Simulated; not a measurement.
# Hydrogen sulfide (H2S): one molecule under many settings

How do the results and run time of hydrogen sulfide (H2S) respond when the settings are drawn wide?

Program: an electronic-structure code, Gaussian basis. Level of theory: the settings change from run to run. These are calculated values, not measurements.

**Experimental background.**

For the gas, Raman spectroscopy puts the symmetric stretch ν₁ at 2602 cm⁻¹ at room temperature, in a natural fluid inclusion that also holds CH₄, CO₂ and N₂ [3]. Infrared absorption of H₂S diluted in SF₆ has its characteristic peak at 2625 cm⁻¹ [2]. The first is assigned to ν₁ but lies roughly 10 cm⁻¹ below the value of the isolated molecule, as expected for a dense gas mixture. The second is a maximum within the rotational structure, not a band origin, and does not separate the symmetric from the antisymmetric stretch.

In ice at 10 K, H₂S formed from SO₂ and H atoms absorbs at 2559 cm⁻¹ [1]. A small band at 1860 cm⁻¹ in the deuterium experiment is assigned to the D–S stretch of solid D₂S [1]. Both belong to molecules with neighbours, which lower the stretching frequency, so the gas values suit a free-molecule calculation better. Harmonic S–H frequencies should be expected roughly 4% above the measured fundamentals.

Photofragment excitation of jet-cooled H₂S in argon gives a single rovibronic line, 0₀₀–1₁₀ (upper–lower), at 71877.7 cm⁻¹, and a feature dominated by 1₁₀–0₀₀ at 71916.5 cm⁻¹ [4]. The rotationless band origin lies between them. These lines test energy differences between specific levels, not a vertical excitation energy.

Sources

[1] "Chemical pathways of SO2 with hydrogen atoms on interstellar ice analogues" (2024, arXiv:2411.09129)
[2] "Electrochemical and Infrared Absorption Spectroscopy Detection of SF6 Decomposition Products" (2017, doi:10.3390/s17112627)
[3] "Phase transitions in natural C-O-H-N-S fluid inclusions - implications for gas mixtures and the behavior of solid H2S at low temperatures" (2021, doi:10.1038/s41467-021-27269-6)
[4] "Rotational and nuclear-spin level dependent photodissociation dynamics of H2S" (2021, doi:10.1038/s41467-021-24782-6)

The runs below aren't set against these values.

## 1. The molecule

An earlier PBE0-D4 in a triple-zeta def2 set relaxation fixed the geometry.

SMILES `S`, 3 atoms, charge 0, spin multiplicity 1.

Atoms are counted from 1 here; the program's logs count them from 0.

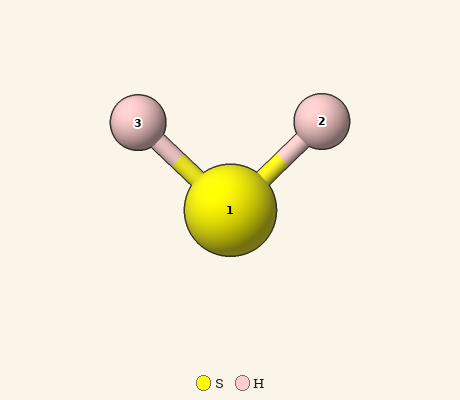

The geometry (sulfur yellow, hydrogen pink); atoms are numbered from 1 in the order of the file.

## 2. HF/6-31G*

in.yaml reads:

```yaml
crystal:
  periodic: [false, false, false]
  atoms:
    - {symbol: S, position_ang: [0.495498, -0.280650, 0.243885]}
    - {symbol: H, position_ang: [0.097931, 0.997712, 0.162375]}
    - {symbol: H, position_ang: [-0.593428, -0.717071, -0.406260]}
basis:
  gaussian: {orbitals: "6-31G*"}
hamiltonian: {xc: {name: HF}}
output: {forces: true}
```

Started as:

```console
$ dft run in.yaml --threads 2 --pin off --events-out ev --progress --plain --max-ram 32768MiB --backend cpu
```

The program printed:

```text
Functional definition: HF
  name "HF"
  cite "Fock, Z. Phys. 61, 126 (1930) doi:10.1007/BF01340294"
  parent pbe
  exchange = exact_x
  correlation = 0
230 factors; integrals over basis functions are off by at most 6.7e-4 eV
mean field evaluation 1: about -10847.6678 eV, gradient 1.2e1 eV
mean field evaluation 2: about -10847.6697 eV, gradient 1.2e1 eV
mean field evaluation 4: about -10848.2756 eV, gradient 9.3e-1 eV
mean field evaluation 8: about -10848.2805 eV, gradient 2.7e-4 eV
mean field -10848.28046662 eV, -398.6669539197 hartree, gradient 1.2e-5 eV, S^2 0.000000; 0 other end points of the search recorded, 0 dependent functions left out
the calculation of the forces begins
reference -10848.28046662 eV, -398.6669539197 hartree; 9, 9 occupied and 14, 14 virtual orbitals, 230 factors
Total energy: -10848.28046662 eV, -398.6669539197 hartree
Atom 0 at     0.495498    -0.280650     0.243885 Å, force    -0.640778     0.362933    -0.315392 eV/Å
Atom 1 at     0.097931     0.997712     0.162375 Å, force     0.248546    -0.359660     0.098606 eV/Å
Atom 2 at    -0.593428    -0.717071    -0.406260 Å, force     0.392232    -0.003273     0.216786 eV/Å
Dipole moment:    -0.231570     0.131160    -0.113979 e Å
```

Run time: 0.25 s. Hardware: 2 threads, shared host.

Largest force 0.801 eV/Å, dipole 1.39 D.

## 3. B3LYP/6-31G

This run has charge +1, multiplicity 2, high accuracy.

in.yaml, as its differences from that of step 2:

```diff
@@ -7,4 +7,7 @@
 basis:
-  gaussian: {orbitals: "6-31G*"}
-hamiltonian: {xc: {name: HF}}
+  gaussian: {orbitals: 6-31G}
+total_charge: 1
+magnetization: {spin_polarized: true, initial_magnetization: 1}
+hamiltonian: {xc: {name: B3LYP}}
+accuracy: high
 output: {forces: true}
```

Launched as before.

The program printed, shortened:

```text
Functional definition: B3LYP
  name "B3LYP"
  cite "Stephens, Devlin, Chabalowski & Frisch, J. Phys. Chem. 98, 11623 (1994) doi:10.1021/j100096a001"
  cite "Becke, Phys. Rev. A 38, 3098 (1988) doi:10.1103/PhysRevA.38.3098"
  cite "Lee, Yang & Parr, Phys. Rev. B 37, 785 (1988) doi:10.1103/PhysRevB.37.785"
  cite "Vosko, Wilk & Nusair, Can. J. Phys. 58, 1200 (1980) doi:10.1139/p80-159"
[...]
344 factors; integrals over basis functions are off by at most 2.9e-9 eV
[...]
mean field -10856.41225874 eV, -398.9657917682 hartree, gradient 8.5e-8 eV, S^2 0.751713; 0 other end points of the search recorded, 0 dependent functions left out
[...]
reference -10856.41228341 eV, -398.9657926748 hartree; 9, 8 occupied and 8, 9 virtual orbitals, 344 factors
Total energy: -10856.41228341 eV, -398.9657926748 hartree
Atom 0 at     0.495498    -0.280650     0.243885 Å, force     1.187199    -0.672422     0.584342 eV/Å
Atom 1 at     0.097931     0.997712     0.162375 Å, force    -0.167815     1.392288     0.058032 eV/Å
Atom 2 at    -0.593428    -0.717071    -0.406260 Å, force    -1.019384    -0.719865    -0.642374 eV/Å
Dipole moment:    -0.361744     0.204890    -0.178051 e Å
```

Run time: 1.1 s. Hardware: 2 threads, shared host.

Largest force 1.484 eV/Å, ⟨S²⟩ 0.752.

## 4. LC-wPBE/def2-TZVP

Options: atoms shaken by 0.03 Å, finite nuclei.

in.yaml reads:

```yaml
crystal:
  periodic: [false, false, false]
  atoms:
    - {symbol: S, position_ang: [0.524586, -0.251008, 0.234852]}
    - {symbol: H, position_ang: [0.135316, 0.977674, 0.128053]}
    - {symbol: H, position_ang: [-0.573819, -0.733317, -0.363108]}
basis:
  gaussian: {orbitals: def2-TZVP, nuclear_model: gaussian}
hamiltonian: {xc: {name: LC-wPBE}}
output: {forces: true}
```

Launched as before.

The program printed, shortened:

```text
Functional definition: LC-wPBE
  name "LC-wPBE"
  cite "Vydrov & Scuseria, J. Chem. Phys. 125, 234109 (2006) doi:10.1063/1.2409292"
  cite "Heyd & Scuseria, J. Chem. Phys. 120, 7274 (2004) doi:10.1063/1.1668634"
  cite "Ernzerhof & Perdew, J. Chem. Phys. 109, 3313 (1998) doi:10.1063/1.476928"
  cite "Perdew, Burke & Ernzerhof, Phys. Rev. Lett. 77, 3865 (1996) doi:10.1103/PhysRevLett.77.3865"
  parent pbe
[...]
349 factors; their error is unknown
116 factors; integrals over basis functions are off by at most 6.7e-5 eV
[...]
mean field -10865.27217296 eV, -399.2913876103 hartree, gradient 1.1e-5 eV, S^2 0.000000; 0 other end points of the search recorded, 0 dependent functions left out
[...]
reference -10865.27217296 eV, -399.2913876104 hartree; 9, 9 occupied and 40, 40 virtual orbitals, 349 factors
Total energy: -10865.27217296 eV, -399.2913876104 hartree
Atom 0 at     0.524586    -0.251008     0.234852 Å, force     0.310750    -1.324480     0.059448 eV/Å
Atom 1 at     0.135316     0.977674     0.128053 Å, force    -0.422358     1.243827    -0.122583 eV/Å
Atom 2 at    -0.573819    -0.733317    -0.363108 Å, force     0.111608     0.080653     0.063135 eV/Å
Dipole moment:    -0.205202     0.107938    -0.096836 e Å
```

It took 0.66 s on 2 threads, shared host.

Largest force 1.362 eV/Å, dipole 1.21 D.

## 5. HSE06/aug-cc-pVTZ

Set apart from the defaults: atoms shaken by 0.03 Å, D3(BJ) dispersion, the search for lower states set to off.

in.yaml reads:

```yaml
crystal:
  periodic: [false, false, false]
  atoms:
    - {symbol: S, position_ang: [0.487330, -0.243376, 0.239997]}
    - {symbol: H, position_ang: [0.072959, 1.040231, 0.180343]}
    - {symbol: H, position_ang: [-0.568746, -0.753543, -0.414957]}
basis:
  gaussian: {orbitals: aug-cc-pVTZ}
hamiltonian: {xc: {name: HSE06}, dispersion: d3bj}
scf: {lower_state_search: off}
```

The command is unchanged.

The program printed, shortened:

```text
Functional definition: HSE06
  name "HSE06"
  cite "Heyd, Scuseria & Ernzerhof, J. Chem. Phys. 118, 8207 (2003) doi:10.1063/1.1564060"
  cite "Krukau, Vydrov, Izmaylov & Scuseria, J. Chem. Phys. 125, 224106 (2006) doi:10.1063/1.2404663"
  cite "Heyd & Scuseria, J. Chem. Phys. 120, 7274 (2004) doi:10.1063/1.1668634"
  cite "Ernzerhof & Perdew, J. Chem. Phys. 109, 3313 (1998) doi:10.1063/1.476928"
  cite "Perdew, Burke & Ernzerhof, Phys. Rev. Lett. 77, 3865 (1996) doi:10.1103/PhysRevLett.77.3865"
  parent pbe
[...]
  # The whole range is PBE's own exchange, as in plane waves. The composition of these papers is wPBEh.
[...]
488 factors; their error is unknown
41 factors; integrals over basis functions are off by at most 1.0e-4 eV
[...]
mean field -10864.41692816 eV, -399.2599579435 hartree, gradient 5.7e-7 eV, S^2 0.000000; 0 other end points of the search recorded, 0 dependent functions left out
reference -10864.41697115 eV, -399.2599595233 hartree; 9, 9 occupied and 87, 87 virtual orbitals, 488 factors
Total energy: -10864.42928762 eV, -399.2604121452 hartree
Checks for a lower state left out: stability, starts, cluster_reference, orbital_swaps, neighbouring_geometries, increment
```

It took 0.71 s on 2 threads, shared host.

## 6. B3LYP/def2-TZVPP

Set apart from the defaults: unrestricted orbitals, density fitting with def2-universal-jkfit, D3(BJ) dispersion, high accuracy.

in.yaml reads:

```yaml
crystal:
  periodic: [false, false, false]
  atoms:
    - {symbol: S, position_ang: [0.495498, -0.280650, 0.243885]}
    - {symbol: H, position_ang: [0.097931, 0.997712, 0.162375]}
    - {symbol: H, position_ang: [-0.593428, -0.717071, -0.406260]}
basis:
  gaussian: {orbitals: def2-TZVPP, fitting: {mean_field: def2-universal-jkfit}}
magnetization: {spin_polarized: true, initial_magnetization: 0}
hamiltonian: {xc: {name: B3LYP}, dispersion: d3bj}
accuracy: high
output: {forces: true}
```

Same command.

The program printed, shortened:

```text
Functional definition: B3LYP
  name "B3LYP"
  cite "Stephens, Devlin, Chabalowski & Frisch, J. Phys. Chem. 98, 11623 (1994) doi:10.1021/j100096a001"
  cite "Becke, Phys. Rev. A 38, 3098 (1988) doi:10.1103/PhysRevA.38.3098"
  cite "Lee, Yang & Parr, Phys. Rev. B 37, 785 (1988) doi:10.1103/PhysRevB.37.785"
  cite "Vosko, Wilk & Nusair, Can. J. Phys. 58, 1200 (1980) doi:10.1139/p80-159"
[...]
164 factors; integrals over basis functions are off by at most 1.3e0 eV
[...]
mean field -10868.95646809 eV, -399.4267829590 hartree, gradient 1.6e-8 eV, S^2 0.000000; 0 other end points of the search recorded, 0 dependent functions left out
[...]
reference -10868.95649532 eV, -399.4267839595 hartree; 9, 9 occupied and 61, 61 virtual orbitals, 164 factors
Total energy: -10868.99462668 eV, -399.4281852615 hartree
Atom 0 at     0.495498    -0.280650     0.243885 Å, force    -0.001487     0.000842    -0.000732 eV/Å
Atom 1 at     0.097931     0.997712     0.162375 Å, force     0.006704     0.014362     0.005268 eV/Å
Atom 2 at    -0.593428    -0.717071    -0.406260 Å, force    -0.005217    -0.015205    -0.004536 eV/Å
Dipole moment:    -0.178072     0.100859    -0.087648 e Å
```

Run time: 1.4 s. Hardware: 2 threads, shared host.

Largest force 0.017 eV/Å, dipole 1.07 D, ⟨S²⟩ 0.000.

## 7. PBE-QIDH/ANO-RCC-VTZP

Options: multiplicity 3.

in.yaml reads:

```yaml
crystal:
  periodic: [false, false, false]
  atoms:
    - {symbol: S, position_ang: [0.495498, -0.280650, 0.243885]}
    - {symbol: H, position_ang: [0.097931, 0.997712, 0.162375]}
    - {symbol: H, position_ang: [-0.593428, -0.717071, -0.406260]}
basis:
  gaussian: {orbitals: ANO-RCC-VTZP}
magnetization: {spin_polarized: true, initial_magnetization: 2}
hamiltonian: {xc: {name: PBE-QIDH}}
```

Launched as before.

The program printed, shortened:

```text
Functional definition: PBE-QIDH
  name "PBE-QIDH"
  cite "Brémond, Sancho-García, Pérez-Jiménez & Adamo, J. Chem. Phys. 141, 031101 (2014) doi:10.1063/1.4890314"
  cite "Perdew, Burke & Ernzerhof, Phys. Rev. Lett. 77, 3865 (1996) doi:10.1103/PhysRevLett.77.3865"
[...]
376 factors; integrals over basis functions are off by at most 8.3e-4 eV
[...]
mean field -10884.50333955 eV, -399.9981199472 hartree, gradient 8.1e-10 eV, S^2 2.014587; 3 other end points of the search recorded, 0 dependent functions left out
5 core orbitals not correlated: weight in the atoms' cores, before any rotation towards them, 1.000 or more for the frozen orbitals, at most 0.000 for the correlated occupied ones
reference -10884.50335862 eV, -399.9981206481 hartree; 5, 3 occupied and 52, 54 virtual orbitals, 376 factors
second order -5.19803686 eV of doubles, -0.00000000 eV of singles
Total energy: -10886.23603758 eV, -400.0617954251 hartree
Relativity: scalar
```

Run time: 6 s. Hardware: 2 threads, shared host.

⟨S²⟩ 2.015.

## 8. CAM-B3LYP/6-31G*

Options: charge +1, multiplicity 2, density fitting with cc-pVTZ-jkfit, D3(BJ) dispersion, the search for lower states set to full.

in.yaml reads:

```yaml
crystal:
  periodic: [false, false, false]
  atoms:
    - {symbol: S, position_ang: [0.495498, -0.280650, 0.243885]}
    - {symbol: H, position_ang: [0.097931, 0.997712, 0.162375]}
    - {symbol: H, position_ang: [-0.593428, -0.717071, -0.406260]}
basis:
  gaussian: {orbitals: "6-31G*", fitting: {mean_field: cc-pVTZ-jkfit}}
total_charge: 1
magnetization: {spin_polarized: true, initial_magnetization: 1}
hamiltonian: {xc: {name: CAM-B3LYP}, dispersion: d3bj}
scf: {lower_state_search: full}
```

Same command.

The program printed, shortened:

```text
Functional definition: CAM-B3LYP
  name "CAM-B3LYP"
  cite "Yanai, Tew & Handy, Chem. Phys. Lett. 393, 51 (2004) doi:10.1016/j.cplett.2004.06.011"
  cite "Iikura, Tsuneda, Yanai & Hirao, J. Chem. Phys. 115, 3540 (2001) doi:10.1063/1.1383587"
  cite "Becke, Phys. Rev. A 38, 3098 (1988) doi:10.1103/PhysRevA.38.3098"
  cite "Lee, Yang & Parr, Phys. Rev. B 37, 785 (1988) doi:10.1103/PhysRevB.37.785"
  cite "Vosko, Wilk & Nusair, Can. J. Phys. 58, 1200 (1980) doi:10.1139/p80-159"
[...]
  # Exact exchange under (alpha + beta erf(omega r))/r, Becke's under what is left of 1/r.
[...]
181 factors; integrals over basis functions are off by at most 1.7e-1 eV
181 factors; integrals over basis functions are off by at most 5.5e-7 eV
[...]
mean field -10857.09725910 eV, -398.9909650671 hartree, gradient 2.8e-5 eV, S^2 0.753646; 3 other end points of the search recorded, 0 dependent functions left out
reference -10857.09732551 eV, -398.9909675076 hartree; 9, 8 occupied and 14, 15 virtual orbitals, 181 factors
Total energy: -10857.11237156 eV, -398.9915204397 hartree
```

Run time: 0.76 s. Hardware: 2 threads, shared host.

⟨S²⟩ 0.754.

## 9. LC-wPBE/aug-cc-pVDZ

in.yaml reads:

```yaml
crystal:
  periodic: [false, false, false]
  atoms:
    - {symbol: S, position_ang: [0.495498, -0.280650, 0.243885]}
    - {symbol: H, position_ang: [0.097931, 0.997712, 0.162375]}
    - {symbol: H, position_ang: [-0.593428, -0.717071, -0.406260]}
basis:
  gaussian: {orbitals: aug-cc-pVDZ}
hamiltonian: {xc: {name: LC-wPBE}}
```

Launched as before.

The program printed, shortened:

```text
Functional definition: LC-wPBE
  name "LC-wPBE"
  cite "Vydrov & Scuseria, J. Chem. Phys. 125, 234109 (2006) doi:10.1063/1.2409292"
  cite "Heyd & Scuseria, J. Chem. Phys. 120, 7274 (2004) doi:10.1063/1.1668634"
  cite "Ernzerhof & Perdew, J. Chem. Phys. 109, 3313 (1998) doi:10.1063/1.476928"
  cite "Perdew, Burke & Ernzerhof, Phys. Rev. Lett. 77, 3865 (1996) doi:10.1103/PhysRevLett.77.3865"
  parent pbe
[...]
474 factors; their error is unknown
219 factors; integrals over basis functions are off by at most 1.1e-5 eV
[...]
mean field -10865.00263839 eV, -399.2814823977 hartree, gradient 6.2e-5 eV, S^2 0.000000; 0 other end points of the search recorded, 0 dependent functions left out
reference -10865.00263840 eV, -399.2814823980 hartree; 9, 9 occupied and 36, 36 virtual orbitals, 474 factors
Total energy: -10865.00263840 eV, -399.2814823980 hartree
```

It took 0.61 s on 2 threads, shared host.

## 10. wPBEh/cc-pVTZ-DK

in.yaml, as its differences from that of step 9:

```diff
@@ -7,3 +7,4 @@
 basis:
-  gaussian: {orbitals: aug-cc-pVDZ}
-hamiltonian: {xc: {name: LC-wPBE}}
+  gaussian: {orbitals: cc-pVTZ-DK}
+hamiltonian: {xc: {name: wPBEh}}
+output: {forces: true}
```

Launched as before.

The program printed, shortened:

```text
Functional definition: wPBEh
  name "wPBEh"
  cite "Heyd, Scuseria & Ernzerhof, J. Chem. Phys. 118, 8207 (2003) doi:10.1063/1.1564060"
  cite "Krukau, Vydrov, Izmaylov & Scuseria, J. Chem. Phys. 125, 224106 (2006) doi:10.1063/1.2404663"
  cite "Heyd & Scuseria, J. Chem. Phys. 120, 7274 (2004) doi:10.1063/1.1668634"
  cite "Ernzerhof & Perdew, J. Chem. Phys. 109, 3313 (1998) doi:10.1063/1.476928"
  cite "Perdew, Burke & Ernzerhof, Phys. Rev. Lett. 77, 3865 (1996) doi:10.1103/PhysRevLett.77.3865"
  parent pbe
[...]
406 factors; their error is unknown
35 factors; integrals over basis functions are off by at most 2.2e-6 eV
[...]
mean field -10894.73675341 eV, -400.3741909699 hartree, gradient 5.7e-5 eV, S^2 0.000000; 0 other end points of the search recorded, 0 dependent functions left out
[...]
reference -10894.73677557 eV, -400.3741917842 hartree; 9, 9 occupied and 53, 53 virtual orbitals, 406 factors
Total energy: -10894.73677557 eV, -400.3741917842 hartree
Relativity: scalar
Atom 0 at     0.495498    -0.280650     0.243885 Å, force     0.070942    -0.040181     0.034918 eV/Å
Atom 1 at     0.097931     0.997712     0.162375 Å, force    -0.020494     0.057237    -0.005141 eV/Å
Atom 2 at    -0.593428    -0.717071    -0.406260 Å, force    -0.050447    -0.017056    -0.029777 eV/Å
Dipole moment:    -0.185783     0.105227    -0.091443 e Å
```

Run time: 0.76 s. Hardware: 2 threads, shared host.

Largest force 0.089 eV/Å, dipole 1.12 D.

## 11. All runs side by side

```
                level  charge  multiplicity  geometry  functions  energy (eV)    time
            HF/6-31G*       0             1   relaxed         23   -10848.280  0.25 s
          B3LYP/6-31G       1             2   relaxed         17   -10856.412   1.1 s
    LC-wPBE/def2-TZVP       0             1    shaken         49   -10865.272  0.66 s
    HSE06/aug-cc-pVTZ       0             1    shaken         96   -10864.429  0.71 s
     B3LYP/def2-TZVPP       0             1   relaxed         70   -10868.995   1.4 s
PBE-QIDH/ANO-RCC-VTZP       0             3   relaxed         62   -10886.236     6 s
     CAM-B3LYP/6-31G*       1             2   relaxed         23   -10857.112  0.76 s
  LC-wPBE/aug-cc-pVDZ       0             1   relaxed         45   -10865.003  0.61 s
     wPBEh/cc-pVTZ-DK       0             1   relaxed         62   -10894.737  0.76 s
```

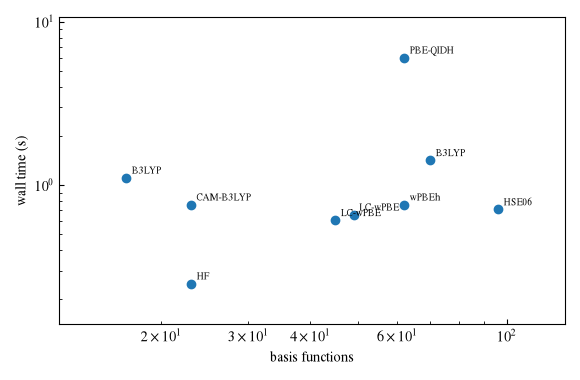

Wall time against the number of basis functions (shared host).

## 12. What came out

| quantity | value |
| --- | --- |
| runs | 9 |
| quickest | HF/6-31G*, 0.25 s |
| slowest | PBE-QIDH/ANO-RCC-VTZP, 6 s |
| spread of total energies, same state and geometry | 46.5 eV |
| dipole, same state and geometry | 1.07 to 1.39 D |

In words: Run time spans a factor of 24, from HF/6-31G* to PBE-QIDH/ANO-RCC-VTZP. The jobs differ in tasks and options as well as level. The totals spread over 46 eV; they can't be compared across methods or bases. Some of these runs are scalar-relativistic and others not, which shifts the totals of all-electron atoms past neon by eV; core potentials, where a basis has them, take the core out of the total altogether. At the PBE0-D4/def2-TZVP geometry and in the same state, runs without warnings or point charges leave forces up to 0.80 eV/Å (HF/6-31G*), against 1.4 eV/Å where the atoms were moved. At that geometry and state the dipole changes by 30 % between the lowest and highest value.
